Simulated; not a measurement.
# BeH2 (Ibam): the host for defect calculations

Aim: the runs on the perfect crystal BeH2 (Ibam) that a defect calculation needs first.

Calculated with an electronic-structure code; plane-wave PAW DFT, PBEsol; single point of the host's primitive cell on a dense mesh, in the first sound run; inputs show where later runs differ.

## Step 1: Set-up

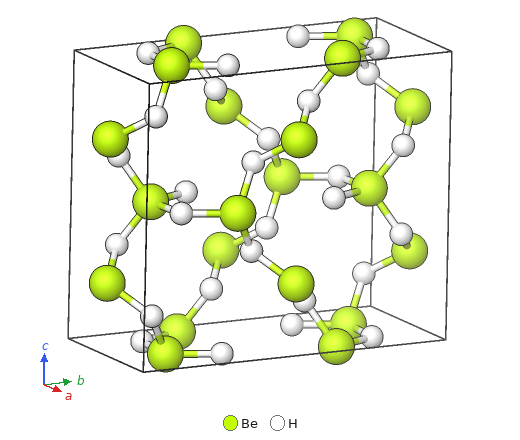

The cell as given, slightly off an axis (beryllium green, hydrogen white). This picture shows the conventional cell, with its axes. Some periodic images of atoms are drawn too.

## Step 2: Primitive cell on a dense mesh

A dense mesh gives the host's converged energy, against which the supercell's sampling is tested.

Input file dense/input.yaml:

```yaml
crystal:
  lattice:
    - [-1.9966630754, 4.3786797741, 3.7688860799]
    - [1.9966630754, -4.3786797741, 3.7688860799]
    - [1.9966630754, 4.3786797741, -3.7688860799]
  atoms:
    - { symbol: Be, position: [0.25, 0.75, 0.5] }
    - { symbol: Be, position: [0.75, 0.25, 0.5] }
    - { symbol: Be, position: [0.1680935005, 0.6187252705, 0.786818771] }
    - { symbol: Be, position: [0.6680935005, 0.8812747295, 0.54936823] }
    - { symbol: Be, position: [0.3319064995, 0.1187252705, 0.45063177] }
    - { symbol: Be, position: [0.8319064995, 0.3812747295, 0.213181229] }
    - { symbol: H, position: [0.56444467, 0.3946316532, 0.6510856202] }
    - { symbol: H, position: [0.256453967, 0.0866409502, 0.6510856202] }
    - { symbol: H, position: [0.756453967, 0.1053683468, 0.1698130167] }
    - { symbol: H, position: [0.93555533, 0.5866409502, 0.8301869833] }
    - { symbol: H, position: [0.6802708578, 0.2411098285, 0.9213806863] }
    - { symbol: H, position: [0.1802708578, 0.2588901715, 0.4391610293] }
    - { symbol: H, position: [0.3197291422, 0.7588901715, 0.0786193137] }
    - { symbol: H, position: [0.8197291422, 0.7411098285, 0.5608389707] }
    - { symbol: H, position: [0.06444467, 0.4133590498, 0.1698130167] }
    - { symbol: H, position: [0.243546033, 0.8946316532, 0.8301869833] }
    - { symbol: H, position: [0.743546033, 0.9133590498, 0.3489143798] }
    - { symbol: H, position: [0.43555533, 0.6053683468, 0.3489143798] }
basis:
  ecutwfc: 420
  xc_grid: 2
hamiltonian:
  xc: pbesol
kpoints:
  mp_grid: { grid: [8, 8, 8] }
scf:
  occupations: { method: fermi_dirac, width: 0.01 }
  max_iter: 80
```

Run with:

```sh
$ dft run input.yaml --threads 4 --pin off --max-ram 7536MiB --backend cpu --events-out ev --progress --plain --runs-dir out
```

Numbers of over 12 decimals in the logs are rounded to 6 here.

What it wrote:

```text
Engine: dft, x86_64-unknown-linux-gnu
Pseudopotentials: kind: paw
Pseudopotential: Be, paw, valence charge 2, recommended cutoff 420 eV (normal), Be.paw
Pseudopotential: H, paw, valence charge 1, recommended cutoff 420 eV (normal), H.paw
Functional definition: PBEsol
  exchange = pbesol_x
  correlation = pbesol_c
Crystal: 18 atoms, lattice volume = 131.802 Å³
Basis set: ecut = 420 eV, 2585 PW (Γ), exchange–correlation on 90×90×90 points (8 copies of the dense FFT grid, shifted against one another)
Bands: 30, of which v1, the nominal top of the filled ones, is band 12 counted from 1 (11 counted from 0)
Symmetry: 8 space group operations
Space group: Ibam (ITA 72), of the structure as read, at distance tolerance 5.1e-5 Å
k-points: 95 of 512
Non-local potential: Be, projectors of the file, l = 0: 2, l = 1: 2, l = 2: 1
Non-local potential: H, projectors of the file, l = 0: 2, l = 1: 1
PAW form: soft (Blöchl's): semilocal exchange-correlation on the pseudo side does not see the compensation charge
PAW frozen core: Be, regenerated for the run's functional, and the local potential with it (the file was generated under x = pbe(κ = 0.804, μ = 0.219515), c = pbe(β = 0.066725))
PAW one-centre angular grid: Be, 110 points (default); XC on 64 Gauss nodes
PAW one-centre angular grid: H, 110 points (default); XC on 64 Gauss nodes
Initial density: superposition of atomic densities (neutral atoms: chi_scale 0, normalization atom), corrected by the library's trained network
Initial wavefunctions: pseudopotential atomic-orbital guess
Functional: x = pbesol(κ = 0.804, μ = 0.123457), c = pbesol(β = 0.046)
SCF iter   1: F=—  HF=-730.552059 eV  |F-HF|=—  |Δ(HF+E_count)|=         —  Δρ=9.38e-3  dr2=7.70e-2  ethr=1.77e-3  ⟨swp⟩=6.7  Hψ=15602  notcnv=0  defer=306
preconditioner: auto → none  [insulator: Δε(μ)=4.806 eV  Ē_g=12.003 eV  σ=0.010 eV  W_gap=1.00  n_scr=16 (ndim 8)  ℏωp=15.8 eV  f_vac=0.000  D(μ)=0.00/eV (n_scr^D=0)  ε∞_Penn≈2.7]
SCF iter   2: F=—  HF=-730.535818 eV  |F-HF|=—  |Δ(HF+E_count)|=   1.62e-2  Δρ=3.65e-3  dr2=1.20e-2  ethr=3.21e-4  ⟨swp⟩=1.1  Hψ=3619  notcnv=0  defer=740
SCF iter   3: F=—  HF=-730.533869 eV  |F-HF|=—  |Δ(HF+E_count)|=   1.95e-3  Δρ=2.33e-4  dr2=7.73e-5  ethr=4.98e-5  ⟨swp⟩=3.0  Hψ=3600  notcnv=0  defer=194
automatic band count: iteration 3 solves 21 bands in place of 30: the levels show a gap, and the empty bands left out lie too high to hold charge; the band table lists the bands solved (type scf.n_extra_bands for more)
SCF iter   4: F=—  HF=-730.533859 eV  |F-HF|=—  |Δ(HF+E_count)|=   9.70e-6  Δρ=8.70e-5  dr2=1.13e-5  ethr=3.22e-7  ⟨swp⟩=2.1  Hψ=2801  notcnv=0  defer=194
SCF iter   5: F=—  HF=-730.533863 eV  |F-HF|=—  |Δ(HF+E_count)|=   3.62e-6  Δρ=1.38e-5  dr2=1.61e-7  ethr=4.70e-8  ⟨swp⟩=2.2  Hψ=2789  notcnv=0  defer=194
SCF iter   6: F=-730.533863 eV  HF=-730.533863 eV  |F-HF|=5.84e-9  |Δ(HF+E_count)|=   3.38e-7  Δρ=1.55e-6  dr2=2.58e-9  ethr=5.49e-10  ⟨swp⟩=2.0  Hψ=3515  notcnv=0
SCF 1 converged in 6 iterations: F = -730.533863 eV  dr2 = 2.58e-9
  greatest PAW one-centre occupation: 0.373 electrons in one spin orbital (limit 2), on the Be atom at site 1 (counted from 0), in its partial waves of l = 0
SCF converged after 6 iterations
Free energy (F): -730.533863 eV
Harris-Foulkes:  -730.533863 eV  (|F-HF|=5.84e-9)
Internal energy: -730.533863 eV  (E = F + TS)
E sigma→0 (E₀):  -730.533863 eV
Fermi energy:    1.486014 eV
--- Per-component energies (eV) ---
  E_band       = -83.680366
  E_kinetic    = 283.709103
  E_local      = -253.953379  (includes V_loc(G=0)·N_el)
  E_nonlocal   = 46.232322
  E_hartree    = 57.606561
  E_xc         = -220.590418
  E_vxc        = -258.783199  (∫ρ·V_xc dr)
  E_paw        = -349.595889  (= ΣΔE_a)
  E_vpaw       = -16.083001  (= ΣTr[D̂ρ^β])
  E_aug_tail   = -0.015595  (compensation charges beyond the density's cutoff)
  E_ewald      = -293.983756
  E_core_change = 0.057188  (= ΣΔE_core)
  E_smearing   = -0.000000  (= −TS)
  E_closure    = -0.000000  (closes the sum)
  Σ components = -730.533863   (vs F -730.533863, Δ=0.00e0)
```

Wall time 2.5 s (4 threads of Intel Xeon Platinum 8488C (Sapphire Rapids), shared host); peak memory 0.68 GiB.

The column dr2 measures how far the density is from self-consistency, as an energy; F and HF (Harris–Foulkes) agree once it is small.

## Step 3: Self-consistent run

This step: plane-wave PAW DFT, PBEsol; single point of the defect-free supercell, a test of its k-points.

System of this step: BeH2 (Ibam). The cell holds 216 atoms: 72 Be and 144 H. Its edges and angles: a = 11.980 Å, b = 12.225 Å, c = 12.225 Å, α = 76.1°, β = 70.9°, γ = 70.9°.

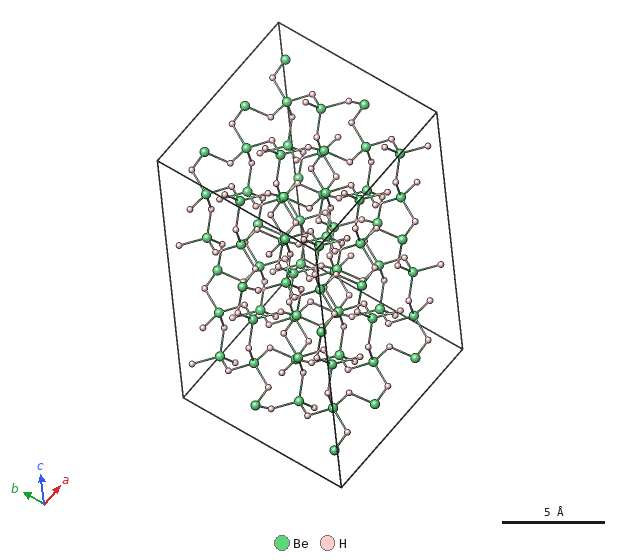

The cell of this step (beryllium green, hydrogen pink).

Input file pristine.sampling/input.yaml:

```yaml
crystal:
  lattice:
    - [11.9799784523, 0.0, 0.0]
    - [3.9933261508, -8.7573595481, 7.5377721599]
    - [3.9933261508, -8.7573595481, -7.5377721599]
  atoms:
    - { symbol: Be, position: [0.1666666667, 0.125, 0.375] }
    - { symbol: Be, position: [0.1666666667, 0.375, 0.125] }
    - { symbol: Be, position: [0.2622729237, 0.4159532497, 0.4159532497] }
    - { symbol: Be, position: [0.1831227433, 0.1659532498, 0.1659532498] }
    - { symbol: Be, position: [0.15021059, 0.3340467503, 0.3340467503] }
    - { symbol: Be, position: [0.0710604097, 0.0840467502, 0.0840467502] }
    - { symbol: H, position: [0.2170285401, 0.3717730165, 0.217777665] }
    - { symbol: H, position: [0.2170285401, 0.217777665, 0.3717730165] }
    - { symbol: H, position: [0.0566043389, 0.467777665, 0.1217730165] }
    - { symbol: H, position: [0.2767289944, 0.3782269835, 0.032222335] }
    - { symbol: H, position: [0.3071268954, 0.1598645711, 0.1598645711] }
    - { symbol: H, position: [0.1463870098, 0.4098645711, 0.4098645711] }
    - { symbol: H, position: [0.0262064379, 0.3401354289, 0.3401354289] }
    - { symbol: H, position: [0.1869463236, 0.0901354289, 0.0901354289] }
    - { symbol: H, position: [0.0566043389, 0.1217730165, 0.467777665] }
    - { symbol: H, position: [0.2767289944, 0.032222335, 0.3782269835] }
    - { symbol: H, position: [0.1163047933, 0.282222335, 0.1282269835] }
    - { symbol: H, position: [0.1163047933, 0.1282269835, 0.282222335] }
    - { symbol: Be, position: [0.1666666667, 0.125, 0.875] }
    - { symbol: Be, position: [0.1666666667, 0.375, 0.625] }
    - { symbol: Be, position: [0.2622729237, 0.4159532497, 0.9159532498] }
    - { symbol: Be, position: [0.1831227433, 0.1659532498, 0.6659532498] }
    - { symbol: Be, position: [0.15021059, 0.3340467503, 0.8340467502] }
    - { symbol: Be, position: [0.0710604097, 0.0840467502, 0.5840467502] }
    - { symbol: H, position: [0.2170285401, 0.3717730165, 0.717777665] }
    - { symbol: H, position: [0.2170285401, 0.217777665, 0.8717730165] }
    - { symbol: H, position: [0.0566043389, 0.467777665, 0.6217730165] }
    - { symbol: H, position: [0.2767289944, 0.3782269835, 0.532222335] }
    - { symbol: H, position: [0.3071268954, 0.1598645711, 0.6598645711] }
    - { symbol: H, position: [0.1463870098, 0.4098645711, 0.9098645711] }
[... 180 atom lines left out ...]
    - { symbol: H, position: [0.6928731046, 0.8401354289, 0.8401354289] }
    - { symbol: H, position: [0.8536129902, 0.5901354289, 0.5901354289] }
    - { symbol: H, position: [0.7232710056, 0.6217730165, 0.967777665] }
    - { symbol: H, position: [0.9433956611, 0.532222335, 0.8782269835] }
    - { symbol: H, position: [0.7829714599, 0.782222335, 0.6282269835] }
    - { symbol: H, position: [0.7829714599, 0.6282269835, 0.782222335] }
basis:
  ecutwfc: 420
  xc_grid: 2
hamiltonian:
  xc: pbesol
kpoints:
  mp_grid: { grid: [1, 1, 1] }
scf:
  occupations: { method: fermi_dirac, width: 0.01 }
  max_iter: 80
```

What it wrote:

```text
[...]
Crystal: 216 atoms, lattice volume = 1581.620 Å³
Basis set: ecut = 420 eV, 30935 PW (Γ), exchange–correlation on 162×180×180 points (8 copies of the dense FFT grid, shifted against one another)
Bands: 360, of which v1, the nominal top of the filled ones, is band 144 counted from 1 (143 counted from 0)
Symmetry: 48 space group operations
[...]
k-points: 1
[...]
SCF iter   1: F=—  HF=-8765.932047 eV  |F-HF|=—  |Δ(HF+E_count)|=         —  Δρ=9.12e-3  dr2=8.63e-1  ethr=1.77e-3  ⟨swp⟩=9.0  Hψ=1915  notcnv=0  defer=59
[...]
SCF iter   6: F=-8765.740392 eV  HF=-8765.740392 eV  |F-HF|=5.96e-9  |Δ(HF+E_count)|=   1.36e-6  Δρ=1.34e-6  dr2=4.34e-8  ethr=3.12e-10  ⟨swp⟩=1.0  Hψ=464  notcnv=0
SCF 1 converged in 6 iterations: F = -8765.740392 eV  dr2 = 4.34e-8
[...]
SCF converged after 6 iterations
Free energy (F): -8765.740392 eV
[...]
Internal energy: -8765.740392 eV  (E = F + TS)
E sigma→0 (E₀):  -8765.740392 eV
Fermi energy:    1.472609 eV
[...]
```

Wall time 6.8 s (4 threads); peak memory 1.9 GiB.

This step gave:

```
energy over dense mesh : 0.003083 eV/atom
```

(Part 1 of 3 ends here.)

[Logs are printed without paths, hosts, clocks, repeated set-up lines and the standing remarks that a program may print on its own settings, such as how far it seeks lower states.]

[Hosts, paths, dates, database ids (printed as entryN), source tags and the programs' standing remarks are cut or masked in the printed files.]

[Runs of the host that timed out are not shown.]

[For some hosts the program warned that the k-mesh of the response run may be too coarse for force constants and the static dielectric constant; such warnings are not always shown.]
